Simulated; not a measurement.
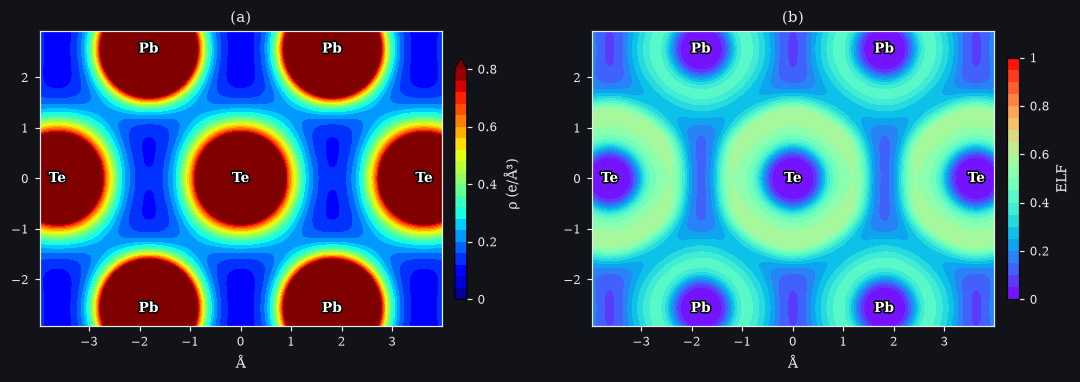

The picture shows: TePb. (a) valence pseudo-density; (b) electron localisation function on the (110) plane of the conventional cell.

Space group Pm-3m; a structure from a database of computed crystals, not necessarily the ambient phase; computed pressure about 18 GPa in this cell.

Method: DFT PBEsol, scalar-relativistic, plane waves, PAW.

In a PAW calculation such maps are meaningful between the atoms, not at the nuclei.

Q: Interpret the plot.

A: Atoms in the plane: Te and Pb.
Te–Pb (3.14 Å): ρ is about 0.23 e/Å³ halfway; the ELF is about 0.35 at the midpoint; no shared electron pair shows on this line.
Between the atoms the lowest density in this plane is 0.09 e/Å³.

Q: Does the calculation make it a metal, or give it a gap?

A: It is gapless in this calculation (a metal or semimetal).

Timing: the PBEsol cell relaxation behind this (2 atoms in its input) needed 12 s on one thread of Intel Xeon 6975P-C (Granite Rapids), with a peak memory of 0.45 GiB. The host was shared with other jobs. The program was a development build.
